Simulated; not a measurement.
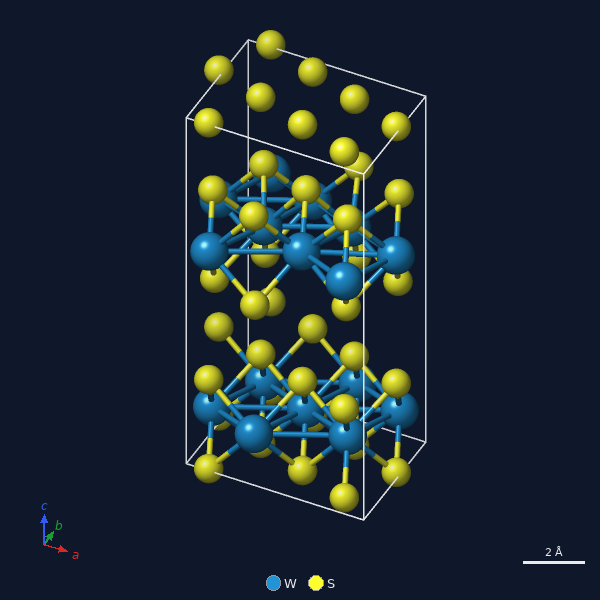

We look at a ball-and-stick model of the crystal slightly off an axis. Thin lines show the supercell, with boundary atoms drawn in all their periodic places. The host is WS₂, in a cell of 42 sites, and the cell carries a charge of -1.

Spot the defect.

Answer. A sulfur vacancy. Around the empty site lie three W at about 2.3 to 2.4 Å.

Computational set-up: unnamed code, DFT LDA, scalar-relativistic, plane waves, PAW, wavefunction cutoff 420 eV, a 2×2×2 grid in reciprocal space, Gaussian smearing of 0.01 eV, collinear spins.

Does the cell have a net magnetic moment?

Answer. No net moment in this solution; with an odd number of electrons that comes from partly filled bands.

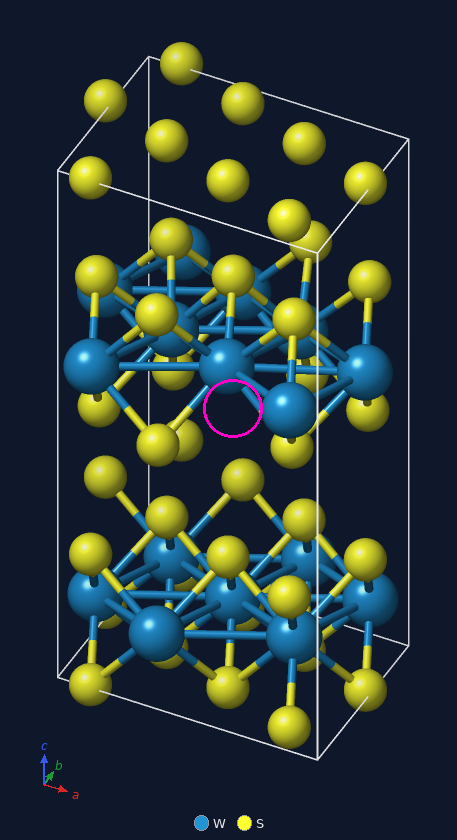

The same cell with a ring at the defect's site.

The atoms were relaxed in the host's cell with the program, DFT LDA, scalar-relativistic, plane waves, PAW.

Time and hardware: the LDA relaxation behind this (41 atoms in its input) took 27 min of wall time on 4 threads of AMD EPYC (Zen 3), with a peak memory of 4.2 GiB. The machine was shared with other jobs. The program was a development build.
